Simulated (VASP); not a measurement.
System: Sr.

```yaml
crystal:
  lattice:
    - [4.87000, 0.00000, 0.00000]
    - [0.00000, 4.87000, 0.00000]
    - [0.00000, 0.00000, 4.87000]
  atoms:
    - { symbol: Sr, position: [0.00000, 0.00000, 0.00000] }
    - { symbol: Sr, position: [0.50000, 0.50000, 0.50000] }
```

Space group Im-3m.

All numbers below come from VASP 6.6.1, VASP Kohn-Sham DFT of a periodic cell, PBE, VASP PAW PBE potentials, materialsproject.

What will maps of the valence pseudo-density and electron localisation function show?

Answer. Sr–Sr (4.22 Å): ρ at the midpoint is about 0.04 e/Å³; the ELF is about 0.25 at the midpoint; no shared electron pair shows on this line.

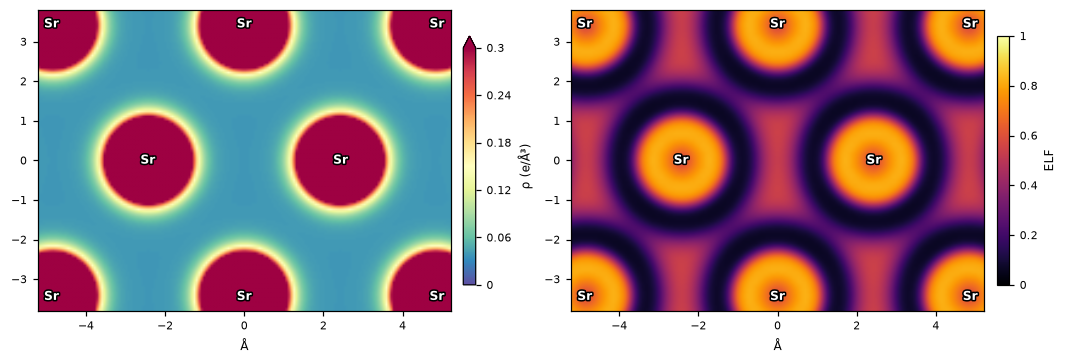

Computed valence pseudo-density and electron localisation function on the (101) plane of the conventional cell, in this order. 

Run time: the PBE single point behind this took 21 s of wall time on one MPI rank of AMD EPYC 7R43 (Zen 3). The command was `mpirun -np 1 vasp_std > vasp.out`. The host was shared with other jobs.
